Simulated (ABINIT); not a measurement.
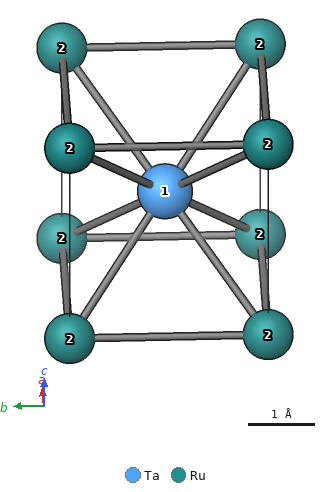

Fig. 1: The input geometry (ball-and-stick view of the cell of the calculation, seen at an oblique angle; atoms are numbered from 1 in the order of the input). An atom can appear more than once, as a periodic image.

**TaRu: geometry relaxation (part 1 of 4)**

- system: TaRu (P4/mmm, 2 atoms in the cell)
- method: Kohn-Sham DFT of a periodic cell, r2SCAN, JTH PAW PBE v2.0, no spin polarisation (ABINIT 10.8.3)

The structure derives from an entry of the Crystallography Open Database.

### Input
```
# Pseudopotentials
pp_dirpath "./"
pseudos "Ta.GGA_PBE-JTH.xml, Ru.GGA_PBE-JTH.xml"

# Structure
acell 3*1.0 Angstrom
rprim
     3.0530000000     0.0000000000     0.0000000000
     0.0000000000     3.0530000000     0.0000000000
     0.0000000000     0.0000000000     3.3890000000
ntypat 2
znucl 73 44
natom 2
typat 1 2
xred
     0.5000000000     0.5000000000     0.5000000000
     0.0000000000     0.0000000000     0.0000000000
chkprim 0
chksymtnons 0
tolsym 1.0e-6

# Plane-wave basis
ecut 625.861884 eV
pawecutdg 45.0

# k points
kptopt 1
ngkpt 5 5 5
nshiftk 1
shiftk 0.0 0.0 0.0

# Exchange and correlation
ixc -497498
usekden 1
pawxcdev 0

# Bands and occupations
nband 19
occopt 3
tsmear 0.00183747

# SCF cycle
nstep 100
tolvrs 1.0e-7

# Output
iomode 3
prtwf 0
prtden 0
prteig 0
prtebands 0
prtvol 2

# Relaxation
ionmov 22
ntime 60
tolmxf 0.0005
optcell 2
dilatmx 1.08
ecutsm 0.5
```

Hardware: 1 thread of Arm Neoverse V2, 24 GiB of memory available, shared host.

Command:
```bash
abinit run.abi > log 2>&1
```

### The program's output
```
.Version 10.8.3 of ABINIT
 Symmetries : space group P4/m m m (#123); Bravais tP (primitive tetrag.)
================================================================================
 Values of the parameters that define the memory need of the present run
     intxc =       0    ionmov =      22      iscf =      17    lmnmax =      18
     lnmax =       6     mgfft =      30  mpssoang =       3    mqgrid =    3001
     natom =       2  nloc_mem =       2    nspden =       1   nspinor =       1
    nsppol =       1      nsym =      16    n1xccc =       1    ntypat =       2
    occopt =       3   xclevel =       2
       mpw =        1427          nfft =       27000          nkpt =          18
 PAW method is used; the additional fine FFT grid is defined by:
   mgfftf=        45    nfftf =     72000
================================================================================
================================================================================

--------------------------------------------------------------------------------
------------- Echo of variables that govern the present computation ------------
--------------------------------------------------------------------------------
 -outvars: echo values of preprocessed input variables --------
            acell      1.8897261259E+00  1.8897261259E+00  1.8897261259E+00 Bohr
              amu      1.80947900E+02  1.01070000E+02
          chkprim           0
      chksymtnons           0
          dilatmx      1.08000000E+00
             ecut      2.30000000E+01 Hartree
           ecutsm      5.00000000E-01 Hartree
           ionmov          22
              ixc     -497498
         kptrlatt        5    0    0      0    5    0      0    0    5
          kptrlen      2.88466693E+01
            natom           2
            nband          19
            ngfft          30      30      30
          ngfftdg          40      40      45
             nkpt          18
            nstep         100
             nsym          16
            ntime          60
           ntypat           2
           occopt           3
          optcell           2
        pawecutdg      4.50000000E+01 Hartree
         pawxcdev           0
           prtden           0
        prtebands           0
           prteig           0
          prtkden           1
           prtvol           2
            prtwf           0
            rprim      3.0530000000E+00  0.0000000000E+00  0.0000000000E+00
                       0.0000000000E+00  3.0530000000E+00  0.0000000000E+00
                       0.0000000000E+00  0.0000000000E+00  3.3890000000E+00
          spgroup         123
           tolmxf      5.00000000E-04
           tolsym      1.00000000E-06
           tolvrs      1.00000000E-07
           tsmear      1.83747000E-03 Hartree
            typat      1  2
          usekden           1
           useylm           1
           xangst      1.5265000000E+00  1.5265000000E+00  1.6945000000E+00
                       0.0000000000E+00  0.0000000000E+00  0.0000000000E+00
            xcart      2.8846669312E+00  2.8846669312E+00  3.2021409204E+00
                       0.0000000000E+00  0.0000000000E+00  0.0000000000E+00
             xred      5.0000000000E-01  5.0000000000E-01  5.0000000000E-01
                       0.0000000000E+00  0.0000000000E+00  0.0000000000E+00
            znucl       73.00000   44.00000

================================================================================

 chkinp: Checking input parameters for consistency.

================================================================================
== DATASET  1 ==================================================================

--- !DatasetInfo
iteration_state: {dtset: 1, }
dimensions: {natom: 2, nkpt: 18, mband: 19, nsppol: 1, nspinor: 1, nspden: 1, mpw: 1427, }
cutoff_energies: {ecut:  23.0, pawecutdg:  45.0, }
electrons: {nelect:   2.90000000E+01, charge:   0.00000000E+00, occopt:   3.00000000E+00, tsmear:   1.83747000E-03, }
meta: {optdriver: 0, ionmov: 22, optcell: 2, iscf: 17, paral_kgb: 0, }
...

 Real(R)+Recip(G) space primitive vectors, cartesian coordinates (Bohr,Bohr^-1):
 R(1)=  5.7693339  0.0000000  0.0000000  G(1)=  0.1733302  0.0000000  0.0000000
 R(2)=  0.0000000  5.7693339  0.0000000  G(2)=  0.0000000  0.1733302  0.0000000
 R(3)=  0.0000000  0.0000000  6.4042818  G(3)=  0.0000000  0.0000000  0.1561455
 Unit cell volume ucvol=  2.1316789E+02 bohr^3
 Angles (23,13,12)=  9.00000000E+01  9.00000000E+01  9.00000000E+01 degrees

 Coarse grid specifications (used for wave-functions):

 getcut: wavevector=  0.0000  0.0000  0.0000  ngfft=  30  30  30
         ecut(hartree)=     26.827   => boxcut(ratio)=   2.00908

 Fine grid specifications (used for densities):

 getcut: wavevector=  0.0000  0.0000  0.0000  ngfft=  40  40  45
         ecut(hartree)=     52.488   => boxcut(ratio)=   2.10662

--- Pseudopotential description ------------------------------------------------
- pspini: atom type   1  psp file is ./Ta.GGA_PBE-JTH.xml
 Pseudopotential format is: paw10
 basis_size (lnmax)=  6 (lmn_size= 18), orbitals=   0   0   1   1   2   2
 Spheres core radius: rc_sph= 2.41973345
 Shapefunction is SIN type: shapef(r)=[sin(pi*r/rshp)/(pi*r/rshp)]**2
 Radius for shape functions =  2.11065461
 Compensation charge density is not taken into account in XC energy/potential

- pspini: atom type   2  psp file is ./Ru.GGA_PBE-JTH.xml
 Pseudopotential format is: paw10
 basis_size (lnmax)=  6 (lmn_size= 18), orbitals=   0   0   1   1   2   2
 Spheres core radius: rc_sph= 2.21046734
 Shapefunction is SIN type: shapef(r)=[sin(pi*r/rshp)/(pi*r/rshp)]**2
 Radius for shape functions =  2.00219127
 Compensation charge density is not taken into account in XC energy/potential

   3.16297741E+03                                ecore*ucvol(ha*bohr**3)
--------------------------------------------------------------------------------

================================================================================

=== [ionmov=22] Limited-memory Broyden-Fletcher-Goldfarb-Shanno method
================================================================================

--- Iteration: ( 1/60) Internal Cycle: (1/1)
--------------------------------------------------------------------------------

---SELF-CONSISTENT-FIELD CONVERGENCE--------------------------------------------

--- !BeginCycle
iteration_state: {dtset: 1, itime: 1, icycle: 1, }
solver: {iscf: 17, nstep: 100, nline: 4, wfoptalg: 10, }
tolerances: {tolvrs: 1.00E-07, }
...

     iter   Etot(hartree)      deltaE(h)  residm     nres2
 ETOT  1  -91.857155960332    -9.186E+01 1.398E+01 4.293E+01
 ETOT  2  -97.733117375726    -5.876E+00 2.282E-01 7.104E+01
 ETOT  3  -97.557095005790     1.760E-01 8.866E-02 1.411E+01
 ETOT  4  -97.580816658530    -2.372E-02 2.035E-02 7.491E+00
 ETOT  5  -97.573861121066     6.956E-03 3.693E-03 6.098E+00
 ETOT  6  -97.556344164942     1.752E-02 7.171E-03 1.093E+00
 ETOT  7  -97.555891246504     4.529E-04 6.519E-03 5.814E-02
 ETOT  8  -97.556363004471    -4.718E-04 1.387E-03 8.697E-02
 ETOT  9  -97.556282691137     8.031E-05 1.075E-03 1.597E-02
 ETOT 10  -97.556266525851     1.617E-05 6.093E-04 8.125E-04
 ETOT 11  -97.556270766046    -4.240E-06 6.886E-04 1.004E-04
 ETOT 12  -97.556270556492     2.096E-07 3.218E-04 4.908E-05
 ETOT 13  -97.556270587417    -3.093E-08 3.803E-04 9.061E-07
 ETOT 14  -97.556270594355    -6.937E-09 1.752E-04 1.917E-07
 ETOT 15  -97.556270594178     1.771E-10 2.068E-04 5.065E-09

 At SCF step   15       nres2   =  5.06E-09 < tolvrs=  1.00E-07 =>converged.

Result for kinetic energy density :

--------------------------------------------------------------------------------
 Total kinetic energy density [Ha/Bohr^3]
)     Maximum=    6.4252E-01  at reduced coord.    0.0000    0.0000    0.9111
)     Minimum=    1.1032E-02  at reduced coord.    0.5000    0.5000    0.0000
   Integrated=    1.7482E+01
--------------------------------------------------------------------------------

 Cartesian components of stress tensor (hartree/bohr^3)
  sigma(1 1)=  2.03685824E-05  sigma(3 2)=  0.00000000E+00
  sigma(2 2)=  2.03685824E-05  sigma(3 1)=  0.00000000E+00
  sigma(3 3)= -1.10990888E-05  sigma(2 1)=  0.00000000E+00

--- !ResultsGS
iteration_state: {dtset: 1, itime: 1, icycle: 1, }
comment   : Summary of ground state results
lattice_vectors:
- [  5.7693339,   0.0000000,   0.0000000, ]
- [  0.0000000,   5.7693339,   0.0000000, ]
- [  0.0000000,   0.0000000,   6.4042818, ]
lattice_lengths: [   5.76933,    5.76933,    6.40428, ]
lattice_angles: [ 90.000,  90.000,  90.000, ] # degrees, (23, 13, 12)
lattice_volume:   2.1316789E+02
convergence: {deltae:  1.771E-10, res2:  5.065E-09, residm:  2.068E-04, diffor: null, }
etotal    :  -9.75562706E+01
entropy   :   0.00000000E+00
fermie    :   2.73321697E-01
cartesian_stress_tensor: # hartree/bohr^3
- [  2.03685824E-05,   0.00000000E+00,   0.00000000E+00, ]
- [  0.00000000E+00,   2.03685824E-05,   0.00000000E+00, ]
- [  0.00000000E+00,   0.00000000E+00,  -1.10990888E-05, ]
pressure_GPa:  -2.9066E-01
xred      :
- [  5.0000E-01,   5.0000E-01,   5.0000E-01, Ta]
- [  0.0000E+00,   0.0000E+00,   0.0000E+00, Ru]
cartesian_forces: # hartree/bohr
- [ -0.00000000E+00,  -0.00000000E+00,  -0.00000000E+00, ]
- [ -0.00000000E+00,  -0.00000000E+00,  -0.00000000E+00, ]
force_length_stats: {min:   0.00000000E+00, max:   0.00000000E+00, mean:   0.00000000E+00, }
...

 Integrated electronic density in atomic spheres:
 ------------------------------------------------
 Atom  Sphere_radius  Integrated_density
    1        2.41973         10.54614694
    2        2.21047         13.77893282

---OUTPUT-----------------------------------------------------------------------

 Cartesian coordinates (xcart) [bohr]
  2.88466693119823E+00  2.88466693119823E+00  3.20214092035074E+00
  0.00000000000000E+00  0.00000000000000E+00  0.00000000000000E+00
 Reduced coordinates (xred)
  5.00000000000000E-01  5.00000000000000E-01  5.00000000000000E-01
  0.00000000000000E+00  0.00000000000000E+00  0.00000000000000E+00
 Cartesian forces (fcart) [Ha/bohr]; max,rms= 0.00000E+00 0.00000E+00 (free atoms)
 -0.00000000000000E+00 -0.00000000000000E+00 -0.00000000000000E+00
 -0.00000000000000E+00 -0.00000000000000E+00 -0.00000000000000E+00
 Gradient of E wrt nuclear positions in reduced coordinates (gred)
  0.00000000000000E+00  0.00000000000000E+00  0.00000000000000E+00
  0.00000000000000E+00  0.00000000000000E+00  0.00000000000000E+00
 Scale of Primitive Cell (acell) [bohr]
  1.88972612590778E+00  1.88972612590778E+00  1.88972612590778E+00
 Real space primitive translations (rprimd) [bohr]
  5.76933386239646E+00  0.00000000000000E+00  0.00000000000000E+00
  0.00000000000000E+00  5.76933386239646E+00  0.00000000000000E+00
  0.00000000000000E+00  0.00000000000000E+00  6.40428184070147E+00
 Unitary Cell Volume (ucvol) [Bohr^3]=  2.13167886561789E+02
 Angles (23,13,12)= [degrees]
  9.00000000000000E+01  9.00000000000000E+01  9.00000000000000E+01
 Lengths [Bohr]
  5.76933386239646E+00  5.76933386239646E+00  6.40428184070147E+00
 Stress tensor in cartesian coordinates (strten) [Ha/bohr^3]
  2.03685824383404E-05  0.00000000000000E+00  0.00000000000000E+00
  0.00000000000000E+00  2.03685824383404E-05  0.00000000000000E+00
  0.00000000000000E+00  0.00000000000000E+00 -1.10990887794288E-05
 Total energy (etotal) [Ha]= -9.75562705941775E+01

--- Iteration: ( 2/60) Internal Cycle: (1/1)
--------------------------------------------------------------------------------

---SELF-CONSISTENT-FIELD CONVERGENCE--------------------------------------------

--- !BeginCycle
iteration_state: {dtset: 1, itime: 2, icycle: 1, }
solver: {iscf: 17, nstep: 100, nline: 4, wfoptalg: 10, }
tolerances: {tolvrs: 1.00E-07, }
...

     iter   Etot(hartree)      deltaE(h)  residm     nres2
 ETOT  1  -97.556294505719    -9.756E+01 8.257E-03 1.319E-02
 ETOT  2  -97.556343898210    -4.939E-05 2.326E-04 4.351E-02
 ETOT  3  -97.556269042238     7.486E-05 7.876E-05 1.182E-03
 ETOT  4  -97.556277623629    -8.581E-06 1.356E-04 8.047E-05
 ETOT  5  -97.556277783517    -1.599E-07 6.970E-05 4.135E-06
 ETOT  6  -97.556277798548    -1.503E-08 1.235E-04 2.464E-07
 ETOT  7  -97.556277799551    -1.004E-09 6.374E-05 2.507E-08

 At SCF step    7       nres2   =  2.51E-08 < tolvrs=  1.00E-07 =>converged.

Result for kinetic energy density :

--------------------------------------------------------------------------------
 Total kinetic energy density [Ha/Bohr^3]
)     Maximum=    6.4255E-01  at reduced coord.    0.0000    0.0000    0.9111
)     Minimum=    1.1037E-02  at reduced coord.    0.5000    0.5000    0.0000
   Integrated=    1.7484E+01
--------------------------------------------------------------------------------

 Cartesian components of stress tensor (hartree/bohr^3)
  sigma(1 1)=  1.03265813E-05  sigma(3 2)=  0.00000000E+00
  sigma(2 2)=  1.03265813E-05  sigma(3 1)=  0.00000000E+00
  sigma(3 3)= -1.65919264E-05  sigma(2 1)=  0.00000000E+00
```

Timing: the r2SCAN cell relaxation behind this (2 atoms in its input) took 2.9 min of wall time on one thread of Arm Neoverse V2. The machine was shared, so the time is rough.
